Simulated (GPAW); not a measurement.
# RbH (Fm-3m): G0W0 with GPAW, start to end

How does a plane-wave GW calculation on RbH (Fm-3m) run from the first input to the gap?

Program: GPAW 26.7.0. Level of theory: LDA and many-body steps on it, plane waves. Results are calculated unless marked as measured.

The database entry behind the starting cell differs from later determinations by our own check (0.1 to 0.3 % short, probably kX units), so it need not match the best structure at ambient conditions.

### 1. Starting point

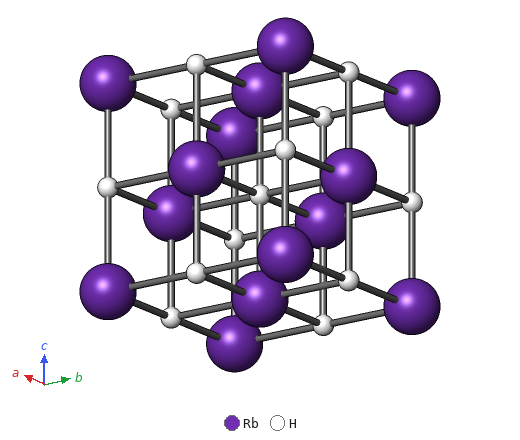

Start, viewed from a free direction; rubidium purple, hydrogen white. This picture shows the conventional cell, with its axes. Some periodic images of atoms are drawn too.

Coordinates:

```cif
data_structure
_symmetry_space_group_name_H-M 'P 1'
_symmetry_Int_Tables_number 1
_cell_length_a 4.2688
_cell_length_b 4.2688
_cell_length_c 4.2688
_cell_angle_alpha 60.000
_cell_angle_beta 60.000
_cell_angle_gamma 60.000
_cell_volume 55.01
loop_
_atom_site_label
_atom_site_type_symbol
_atom_site_fract_x
_atom_site_fract_y
_atom_site_fract_z
_atom_site_occupancy
Rb1 Rb 0.00000 0.00000 0.00000 1
H2 H 0.50000 0.50000 0.50000 1
```

The cell and positions come from the Crystallography Open Database and are kept as given unless a step says otherwise.

### 2. Ground state

This step: GPAW 26.7.0; DFT, LDA, plane waves, PAW.

The ground-state density comes first.

run.py

```python
import json
import numpy as np
from gpaw.mpi import world
from ase import Atoms
from gpaw import GPAW, PW, FermiDirac

atoms = Atoms(['Rb', 'H'],
    cell=[[0.0000000000, 3.0185000000, 3.0185000000],
      [3.0185000000, 0.0000000000, 3.0185000000],
      [3.0185000000, 3.0185000000, 0.0000000000]],
    scaled_positions=[[0.0000000000, 0.0000000000, 0.0000000000],
      [0.5000000000, 0.5000000000, 0.5000000000]],
    pbc=(True, True, True))
calc = GPAW(mode=PW(600),
    xc='LDA',
    kpts={'size': (8, 8, 8), 'gamma': True},
    occupations=FermiDirac(0.001),
    nbands=-7,
    convergence={'density': 1e-6, 'bands': -3},
    maxiter=100,
    txt='gs.txt')
atoms.calc = calc
res = {'energy': atoms.get_potential_energy()}
kpts = calc.get_ibz_k_points()
res['kpts'] = kpts
res['eigenvalues'] = [calc.get_eigenvalues(kpt=k) for k in range(len(kpts))]
res['n_electrons'] = calc.get_number_of_electrons()
calc.write('gs.gpw')

if world.rank == 0:
    with open('result.json', 'w') as f:
        json.dump(res, f, default=lambda x: x.tolist())
```

On the command line:

```sh
$ mpirun -n 4 gpaw python run.py
```

Numbers of over 12 decimals in the logs are rounded to 6 here.

The program printed:

```text
__  _  _
 | _ |_)|_||  |
 |__||  | ||/\| - 26.7.0

Input parameters:
  mode=PW(ecut=600.0),
  convergence={'density': 1e-06, 'bands': -3},
  kpts=MonkhorstPack(size=(8, 8, 8), gamma=True),
  maxiter=100,
  nbands=-7,
  occupations=Occupations(name='fermi-dirac', width=0.001, fixmagmom=False),
  xc=XC(name='LDA')
  [... matrices ...]
Diagonalizing LCAO Hamiltonian
Converting LCAO to pw mode

                H

       Rb

Atoms  # Å, Bohr magnetons
|   | symbol |        x |        y |        z |    initial magnetic moments |
| 0 |     Rb | 0.000000 | 0.000000 | 0.000000 | ( 0.0000,  0.0000,  0.0000) |
| 1 |      H | 3.018500 | 3.018500 | 3.018500 | ( 0.0000,  0.0000,  0.0000) |

Unit cell  # Å
| periodic |        x |        y |        z |  lengths |    angles |
|      yes | 0.000000 | 3.018500 | 3.018500 | 4.268804 | 60.000000 |
|      yes | 3.018500 | 0.000000 | 3.018500 | 4.268804 | 60.000000 |
|      yes | 3.018500 | 3.018500 | 0.000000 | 4.268804 | 60.000000 |

Number of symmetries: 48
Symmetry operations  # r_c * U_cc + t_c -> r_c
|    | kind |            matrix            |
|  0 |  σ   |  1, 0, 0,  1, 0,-1,  1,-1, 0 |
|  1 |  C2  |  1, 0, 0,  1,-1, 0,  1, 0,-1 |
|  2 |  E   |  1, 0, 0,  0, 1, 0,  0, 0, 1 |
|  3 |  σ   |  1, 0, 0,  0, 0, 1,  0, 1, 0 |
|  4 |  C4  |  1, 0,-1,  1, 0, 0,  1,-1, 0 |
|  5 |  S6  |  1, 0,-1,  1,-1, 0,  1, 0, 0 |
|  6 |  σ   |  1, 0,-1,  0, 1,-1,  0, 0,-1 |
|  7 |  C3  |  1, 0,-1,  0, 0,-1,  0, 1,-1 |
|  8 |  S6  |  1,-1, 0,  1, 0, 0,  1, 0,-1 |
|  9 |  C4  |  1,-1, 0,  1, 0,-1,  1, 0, 0 |
| 10 |  C3  |  1,-1, 0,  0,-1, 1,  0,-1, 0 |
| 11 |  σ   |  1,-1, 0,  0,-1, 0,  0,-1, 1 |
| 12 |  σ   |  0, 1, 0,  1, 0, 0,  0, 0, 1 |
| 13 |  C4  |  0, 1, 0,  0, 1,-1, -1, 1, 0 |
| 14 |  C3  |  0, 1, 0,  0, 0, 1,  1, 0, 0 |
| 15 |  S6  |  0, 1, 0, -1, 1, 0,  0, 1,-1 |
| 16 |  C2  |  0, 1,-1,  1, 0,-1,  0, 0,-1 |
| 17 |  σ   |  0, 1,-1,  0, 1, 0, -1, 1, 0 |
| 18 |  S4  |  0, 1,-1,  0, 0,-1,  1, 0,-1 |
| 19 |  C4  |  0, 1,-1, -1, 1, 0,  0, 1, 0 |
| 20 |  C3  |  0, 0, 1,  1, 0, 0,  0, 1, 0 |
| 21 |  σ   |  0, 0, 1,  0, 1, 0,  1, 0, 0 |
| 22 |  S6  |  0, 0, 1,  0,-1, 1, -1, 0, 1 |
| 23 |  C4  |  0, 0, 1, -1, 0, 1,  0,-1, 1 |
| 24 |  S4  |  0, 0,-1,  1, 0,-1,  0, 1,-1 |
| 25 |  C3  |  0, 0,-1,  0, 1,-1,  1, 0,-1 |
| 26 |  C2  |  0, 0,-1,  0,-1, 0, -1, 0, 0 |
| 27 |  S6  |  0, 0,-1, -1, 0, 0,  0,-1, 0 |
| 28 |  S4  |  0,-1, 1,  1,-1, 0,  0,-1, 0 |
| 29 |  C4  |  0,-1, 1,  0, 0, 1, -1, 0, 1 |
| 30 |  C2  |  0,-1, 1,  0,-1, 0,  1,-1, 0 |
| 31 |  σ   |  0,-1, 1, -1, 0, 1,  0, 0, 1 |
| 32 |  C3  |  0,-1, 0,  1,-1, 0,  0,-1, 1 |
| 33 |  S6  |  0,-1, 0,  0, 0,-1, -1, 0, 0 |
| 34 |  S4  |  0,-1, 0,  0,-1, 1,  1,-1, 0 |
| 35 |  C2  |  0,-1, 0, -1, 0, 0,  0, 0,-1 |
| 36 |  C2  | -1, 1, 0,  0, 1, 0,  0, 1,-1 |
| 37 |  S6  | -1, 1, 0,  0, 1,-1,  0, 1, 0 |
| 38 |  S4  | -1, 1, 0, -1, 0, 1, -1, 0, 0 |
| 39 |  C3  | -1, 1, 0, -1, 0, 0, -1, 0, 1 |
| 40 |  S6  | -1, 0, 1,  0, 0, 1,  0,-1, 1 |
| 41 |  C2  | -1, 0, 1,  0,-1, 1,  0, 0, 1 |
| 42 |  C3  | -1, 0, 1, -1, 1, 0, -1, 0, 0 |
| 43 |  S4  | -1, 0, 1, -1, 0, 0, -1, 1, 0 |
| 44 |  C2  | -1, 0, 0,  0, 0,-1,  0,-1, 0 |
| 45 |  i   | -1, 0, 0,  0,-1, 0,  0, 0,-1 |
| 46 |  σ   | -1, 0, 0, -1, 1, 0, -1, 0, 1 |
| 47 |  C2  | -1, 0, 0, -1, 0, 1, -1, 1, 0 |

BZ-sampling:
  Number of BZ points: 512
  Number of IBZ points: 29

  Monkhorst-Pack size: [8, 8, 8]
  Monkhorst-Pack shift: [0.0625, 0.0625, 0.0625]

K-points  # in reciprocal-cell coordinates
|     |                                coordinates |     weight |
|   0 | (  0.00000000,   0.00000000,   0.00000000) | 0.00195312 |
|   1 | (  0.12500000,   0.12500000,   0.00000000) | 0.01171875 |
|   2 | (  0.12500000,   0.12500000,   0.12500000) | 0.01562500 |
|   3 | (  0.25000000,   0.12500000,   0.12500000) | 0.02343750 |
|   4 | (  0.25000000,   0.25000000,   0.00000000) | 0.01171875 |
|   5 | (  0.25000000,   0.25000000,   0.12500000) | 0.04687500 |
|   6 | (  0.25000000,   0.25000000,   0.25000000) | 0.01562500 |
|   7 | (  0.37500000,   0.25000000,  -0.37500000) | 0.04687500 |
|   8 | (  0.37500000,   0.25000000,   0.12500000) | 0.04687500 |
|   9 | (  0.37500000,   0.25000000,   0.25000000) | 0.04687500 |
| ... |                                            |            |
|  28 | (  0.50000000,   0.50000000,   0.50000000) | 0.00781250 |

Plane wave coefficients: 1856
Cutoff: 600.0 eV

Spin-components: 1 (collinear spins)
Bands:           12
Projectors:      8
Spin-degeneracy: 2
Datatype:        complex128

  Storage: CPU
  Wave functions: 10_228_416 bytes (2_557_104 per core)
  Projectors: 16_194_992 bytes (4_048_748 per core)
  [... matrices ...]
Parallelization:
  kpt:    4
  domain: 1
  band:   1

Density:
  Valence electrons: 10.0
  Components: 1
  Grid points: [25 25 25]
  Charge: 0.0  # |e|

Potential:
  Grid points: [25 25 25]

species:
  Rb:
    name:    Rubidium
    Z:       37.0
    valence: 9
    core:    28
    charge:  0.0  # [|e|]
    compensation charges:
      type: gauss
      rc: 0.38  # [Å]
      lmax: 2
    cutoffs:
      filter: 2.43  # [Å]
      core: 1.99  # [Å]
    projectors
    | kind |    occ | energy [eV] | rcut [Å] |
    |   4s |  2.000 |     -31.956 |    1.376 |
    |   5s |  1.000 |      -2.362 |    1.376 |
    |   4p |  6.000 |     -16.035 |    1.270 |
    |    p |        |      11.177 |    1.270 |
    |    d |        |       0.000 |    1.217 |

    Using partial waves for Rb as LCAO basis

  H:
    name:    Hydrogen
    Z:       1.0
    valence: 1
    core:    0
    charge:  0.0  # [|e|]
    compensation charges:
      type: gauss
      rc: 0.15  # [Å]
      lmax: 2
    cutoffs:
      filter: 0.85  # [Å]
      core: 0.53  # [Å]
    projectors
    | kind |    occ | energy [eV] | rcut [Å] |
    |   1s |  1.000 |      -6.353 |    0.476 |
    |    s |        |      20.858 |    0.476 |
    |    p |        |       0.000 |    0.476 |

    Using partial waves for H as LCAO basis

Reference energy: -81018.885669  # eV

eigensolver:
  PPCG
  Converge bands: -3
  niter=2

density mixing:
  MSR1-Mixer
  Pratt-step length: 0.05
  Maximum mixing coefficient: 0.75
  Old densities: 10
  SVD Regularization: 0.005
  Good broyden scale: 1.0
  Trust region scale: 1.0
  Backstep threshold: 4.0
  History deletion threshold: 6.0
  Fourier metric: weight=20.0, sigma=0.015

occupation numbers:
  Fermi-Dirac:
    width: 0.0010  # eV

poisson solver:
  ecut: 4800.0  # eV

xc functional:
  name: None

Initialization done in: 0.790 s

convergence criteria:
- Maximum integral of absolute [dens]ity change: 1e-06 electrons / valence electron
- Maximum [total energy] change in last 3 cyles: 0.0005 eV / valence electron
- Maximum integral of absolute [eigenst]ate change: 4e-08 eV^2 / valence electron
maximum number of iterations: 100

SCF iterations
|iter     |     time |      energy | eigst |  dens |
|iter:   1|  |   -5.762144 | +2.03 |       |
|iter:   2|  |   -5.616579 | +0.72 | -0.95 |
|iter:   3|  |   -4.913171 | -0.32 | -0.98 |
|iter:   4|  |   -4.913176 | -1.16 | -1.64 |
|iter:   5|  |   -4.914362c| -3.10 | -1.96 |
|iter:   6|  |   -4.914382c| -4.50 | -2.96 |
|iter:   7|  |   -4.914382c| -6.21 | -3.75 |
|iter:   8|  |   -4.914382c| -7.12 | -4.34 |
|iter:   9|  |   -4.914382c| -7.90c| -5.54 |
|iter:  10|  |   -4.914382c| -8.52c| -5.97 |
|iter:  11|  |   -4.914382c| -8.91c| -7.26c|

Converged in 11 steps
SCF loop duration: 2.351 s (0.214 s/step)
Energy contributions relative to reference atoms: (reference = -81018.885669)
  [... matrices ...]
Energy contributions:
  Kinetic:           3.531277
  Coulomb:          -3.426435
  Zero:             -0.029321
  External:          0.000000
  Xc:               -4.989903
  Entropy:          -0.000000
  Spinorbit:         0.000000
  ----------------------------
  Free energy:      -4.914382
  Extrapolated:     -4.914382

dipole moment: (-22.969281, -22.969281, -22.969281)  # |e|*Ang

Fermi level: 1.280
Eigenvalues  # (at kpt = [0.000, 0.000, 0.000])
| band index |      eig [eV] | occ [0-2] |
|          0 |       -25.454 |     2.000 |
|          1 |        -9.357 |     2.000 |
|          2 |        -9.357 |     2.000 |
|          3 |        -9.357 |     2.000 |
|          4 |        -1.337 |     2.000 |
|          5 |         7.209 |     0.000 |
|          6 |         7.258 |     0.000 |
|          7 |         7.258 |     0.000 |
|          8 |         7.258 |     0.000 |
|          9 |         9.128 |     0.000 |
|         10 |         9.128 |     0.000 |
|         11 |        11.205 |     0.000 |

Gap: 2.536 eV
Transition (v -> c):
  (s=0, k=28, n=4, [0.50, 0.50, 0.50]) -> (s=0, k=28, n=5, [0.50, 0.50, 0.50])
No difference between direct/indirect transitions
# Writing to gs.gpw (mode='')
  [... matrices ...]
```

The job ended after 4.6 s (4 MPI ranks of Arm Neoverse V2, shared host; peak memory 0.62 GiB).

This step gave:

```
total energy               : -4.914 eV
gap                        : 2.536 eV
k of the valence top       : 0.5, 0.5, 0.5
k of the conduction bottom : 0.5, 0.5, 0.5
least direct gap           : 2.536 eV
```

The gap is direct, at (0.500, 0.500, 0.500).

### 3. Empty states on the mesh, 4×4×4 mesh, 503 bands

The sums over transitions need many empty states on a uniform mesh; this step solves for them.

run.py

```python
import json
import numpy as np
from gpaw.mpi import world
from gpaw import GPAW

calc = GPAW('gs.gpw').fixed_density(kpts={'size': (4, 4, 4), 'gamma': True},
    parallel={'domain': 1, 'band': 1},
    txt='nscf.txt')
calc.diagonalize_full_hamiltonian(nbands=503)
calc.write('full.gpw', mode='all')
res = {}
kpts = calc.get_ibz_k_points()
res['kpts'] = kpts
res['eigenvalues'] = [calc.get_eigenvalues(kpt=k) for k in range(len(kpts))]
res['n_electrons'] = calc.get_number_of_electrons()

if world.rank == 0:
    with open('result.json', 'w') as f:
        json.dump(res, f, default=lambda x: x.tolist())
```

On the command line:

```sh
$ mpirun -n 4 gpaw python run.py
```

The program printed:

```text
Diagonalizing LCAO Hamiltonian
Converting LCAO to pw mode
convergence criteria:
- Maximum integral of absolute [eigenst]ate change: 4e-08 eV^2 / valence electron
maximum number of iterations: 100

SCF iterations
|iter     |     time |      energy | eigst |  dens |
|iter:   1|  |             | +1.94 |       |
|iter:   2|  |             | +0.61 |       |
|iter:   3|  |             | -0.12 |       |
[...]
|iter:   7|  |             | -5.32 |       |
|iter:   8|  |             | -6.66 |       |
|iter:   9|  |             | -7.94c|       |
SCF steps: 9
  __  _  _
 | _ |_)|_||  |
 |__||  | ||/\| - 26.7.0

Input parameters:
  mode=PW(ecut=600.0),
  convergence={'density': 1e-06, 'bands': -3},
  gpts=array([25, 25, 25]),
  kpts=MonkhorstPack(size=(4, 4, 4), gamma=True),
  maxiter=100,
  nbands=12,
  occupations=Occupations(name='fermi-dirac', width=0.001, fixmagmom=False),
  parallel={'domain': 1, 'band': 1},
  xc=XC(name='LDA')
Matrix size: 1837x1837
# Writing to full.gpw (mode='all')
  [... matrices ...]

timing:  # [seconds]
  Total: 11.704  # ━━━━━━━━━━━━━━━━━━━━━━━━━━━━━━━━━━━━━━━━━━━━━━━━━━━━━━━━━━
```

Wall time 14 s (4 MPI ranks); peak memory 1.7 GiB.

This step gave:

| Quantity | Value |
| --- | --- |
| gap | 2.536 eV |
| k of the valence top | 0.5, 0.5, 0.5 |
| k of the conduction bottom | 0.5, 0.5, 0.5 |
| least direct gap | 2.536 eV |
| k points computed | 8 |
| lowest point of the top converged band, above the valence top | 238.6362 eV |

On this mesh the gap is 2.536 eV.

### 4. Screening and self-energy, 4×4×4 mesh, 229 bands, screening to 150 eV

Now the one-shot GW correction: screening in the RPA, then the self-energy of the levels asked for.

This step: G0W0 on LDA, plane waves, PAW.

run.py

```python
import json
import numpy as np
from gpaw.mpi import world
from gpaw.response.g0w0 import G0W0

gw = G0W0('full.gpw',
    filename='gw',
    kpts=[0, 7],
    bands=(3, 7),
    ecut=150,
    nbands=229,
    integrate_gamma='WS',
    ppa=True)
gw.calculate()
res = {mode: {k: v for k, v in r.items() if k != 'sigma_eskwn'}
       for mode, r in gw.all_results.items()}

if world.rank == 0:
    with open('result.json', 'w') as f:
        json.dump(res, f, default=lambda x: x.tolist())
```

On the command line:

```sh
$ mpirun -n 4 gpaw python run.py
```

The program printed:

```text
Using integrator: PointIntegrator
FrequencyGridDescriptor(from 0.000+0.000j to 0.000+27.211j eV, 2 points)
Nonperiodic BCs:  [False False False]
Using integrator: PointIntegrator
FrequencyGridDescriptor(from 0.000+0.000j to 0.000+27.211j eV, 2 points)
Nonperiodic BCs:  [False False False]
  ___  _ _ _
 |   || | | |
 | | || | | |
 |__ ||_____|
 |___|

BZ k-points: Symmetries present (total): 48

  [... matrices ...]
64 k-points: 4 x 4 x 4 Monkhorst-Pack grid + [1/8,1/8,1/8]
8 k-points in the irreducible part of the Brillouin zone
       k-points in crystal coordinates                weights
   0:     0.00000000    0.00000000    0.00000000          1/64
   1:     0.25000000    0.25000000    0.00000000          6/64
   2:     0.25000000    0.25000000    0.25000000          8/64
   3:     0.50000000    0.25000000   -0.25000000          6/64
   4:     0.50000000    0.25000000    0.25000000         12/64
   5:     0.50000000    0.50000000    0.00000000          3/64
   6:     0.50000000    0.50000000    0.25000000         24/64
   7:     0.50000000    0.50000000    0.50000000          4/64

Distributing spins, k-points and bands (1 x 2 x 4) over 4 processes
Number of blocks: 1

Quasi particle states:
k-points (IBZ indices): [0, 7]
Band range: (3, 7)
  [... matrices ...]
Computational parameters:
Plane wave cut-off: 150 eV
Number of bands: 229
Coulomb cutoff: None
Broadening: 0.1 eV

fxc modes: GW
Kernel: RPA
Using Godby-Needs plasmon-pole approximation:
  Fitting energy: i*E0, E0 = 1.000 Hartree
Summing all q:

Calculating screened Coulomb potential
No Coulomb truncation
FrequencyGridDescriptor(from 0.000+0.000j to 0.000+27.211j eV, 2 points)
Removing empty qpoint cache files...

Calculating chi0 body with:
    Ground state adapter containing:
    Number of spins: 1
    Number of kpoints: 64
    Number of irreducible kpoints: 8
    Number of completely occupied states: 5
    Number of partially occupied states: 5
    Occupied states memory: 1.192093 M / cpu

    Linear response parametrization:
    q_c: [0.0, 0.0, 0.0]
    Number of frequency points: 2
    Planewave cutoff: 150.0
    Number of bands: 229
    Number of planewaves: 259
    Broadening (eta): 1e-06
    comm.size: 4
    kncomm.size: 4
    blockcomm.size: 1

    Memory estimate of potentially large arrays:
        chi0_wGG: 2.047150 M / cpu
Integrating chi0 body.

Symmetries of q_c:
    Direct symmetries (Uq -> q): 48
    Indirect symmetries (TUq -> q): 0
In total 48 allowed symmetries.

  [... matrices ...]
8 groups of equivalent kpoints. 87.5% reduction.

Integral kind: response function
Integrating chi0 head and wings.

Symmetries of q_c:
    Direct symmetries (Uq -> q): 48
    Indirect symmetries (TUq -> q): 0
In total 48 allowed symmetries.

  [... matrices ...]
8 groups of equivalent kpoints. 87.5% reduction.

Integral kind: response function wings

Calculating chi0 body with:
    Ground state adapter containing:
    Number of spins: 1
    Number of kpoints: 64
    Number of irreducible kpoints: 8
    Number of completely occupied states: 5
    Number of partially occupied states: 5
    Occupied states memory: 1.192093 M / cpu

[... the further q-points ...]

Results:
f:      Occupation numbers
eps:     KS-eigenvalues [eV]
vxc:     KS vxc [eV]
exx:     Exact exchange [eV]
sigma:   Self-energies [eV]
dsigma:  Self-energy derivatives
Z:       Renormalization factors
qp:      QP-energies [eV]

k-point 0 (0): (0.000, 0.000, 0.000)                GW
band       f     eps     vxc     exx   sigma  dsigma       Z      qp
                                                                   GW
   3   1.000  -9.357 -19.559 -25.020   2.781  -0.258   0.795 -11.488
   4   1.000  -1.337  -8.793 -12.533   1.558  -0.266   0.790  -3.060
   5   0.000   7.209  -9.516  -4.962  -3.650  -0.235   0.810   7.941
   6   0.000   7.258  -9.256  -4.010  -3.531  -0.192   0.839   8.697

k-point 1 (7): (0.500, 0.500, 0.500)                GW
band       f     eps     vxc     exx   sigma  dsigma       Z      qp
                                                                   GW
   3   1.000  -9.416 -19.444 -24.911   2.783  -0.255   0.797 -11.555
   4   1.000   0.666 -10.611 -13.997   1.237  -0.253   0.798  -1.050
   5   0.000   3.202  -7.507  -3.417  -3.030  -0.177   0.850   4.102
   6   0.000   6.686  -9.068  -4.113  -3.360  -0.190   0.840   8.027
```

Run time: 63 s. Hardware: 4 MPI ranks; peak memory 1.3 GiB.

This step gave:

- G0W0 gap on the points computed: 5.152 eV
- least direct G0W0 gap on the computed points: 5.152 eV
- Z at the valence top: 0.7982
- Z at the conduction bottom: 0.8499
- starting gap on the mesh: 2.536 eV
- k of the valence top: 0.5, 0.5, 0.5
- k of the conduction bottom: 0.5, 0.5, 0.5

The gap on the mesh goes from 2.54 eV to 5.15 eV, a correction of +2.62 eV.

Limits: finite bands, cutoff and mesh; no spin-orbit coupling. v1 is the top filled band, c1 the lowest empty one. Levels before and after the correction, in eV, zero at the valence-band top of each column:

```tsv
	conduction bottom	valence top
Kohn-Sham	2.54	0.00
G0W0	5.15	0.00
```

```tsv
	level	energy (eV)
Kohn-Sham	(0.5 0.5 0.5) v2	-10.081
Kohn-Sham	(0.5 0.5 0.5) v1	0.000
Kohn-Sham	(0.5 0.5 0.5) c1	2.536
Kohn-Sham	(0.5 0.5 0.5) c2	6.021
G0W0	(0.5 0.5 0.5) v2	-10.505
G0W0	(0.5 0.5 0.5) v1	0.000
G0W0	(0.5 0.5 0.5) c1	5.152
G0W0	(0.5 0.5 0.5) c2	9.076
```

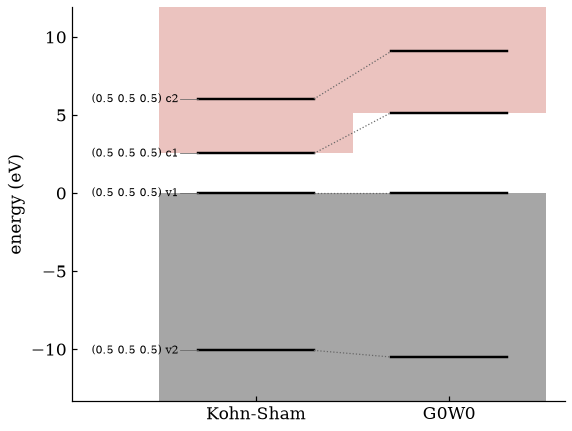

Levels before and after the correction. Shaded: valence and conduction bands.

### 5. Where the time went

Times are wall times on 4 MPI ranks of Arm Neoverse V2, shared host, good to a factor of about two.

```tsv
step	time	share	memory (GiB)
ground state	4.6 s	6 %	0.62
empty states on the mesh	14 s	18 %	1.7
screening and self-energy	63 s	77 %	1.3
```

### 6. Results

| Property | Result |
| --- | --- |
| LDA gap | 2.54 eV, direct |
| G0W0 gap on the mesh | 5.15 eV |
| GW settings | 4×4×4 mesh, 229 bands, screening to 150 eV, Godby-Needs plasmon pole |
| known limits | not at the basis limit; no spin-orbit coupling |

In words: G0W0 moves the gap on the mesh from 2.54 eV to 5.15 eV (+2.62 eV), with Z of 0.80 and 0.85 at the edges. Only 2 of the mesh's irreducible points were corrected, so a valley elsewhere could overtake. The dearest step here is «screening and self-energy». Bands and cutoff are finite, so the gap is not at the basis limit. The miss can reach some tenths of an eV and take either sign; the mesh is an error of its own. These stock PAW sets were not made for GW. In the G0W0 run levels were corrected at 2 k points alone, so a gap called «on the mesh» is the least over those, and an edge elsewhere would be missed. The many-body steps are scalar-relativistic: spin-orbit coupling is not in them.

[Paths, hosts, dates, memory and timing lines, banners, echoed tables and standing remarks are left out of the program output.]

[Logs are printed without paths, hosts, clocks, repeated set-up lines and the standing remarks that a program may print on its own settings, such as how far it seeks lower states.]

[Runs of the session that timed out or met a known fault of the program may be left out.]

[Hosts, paths, dates, database ids (printed as entryN), source tags and the programs' standing remarks are cut or masked in the printed files.]
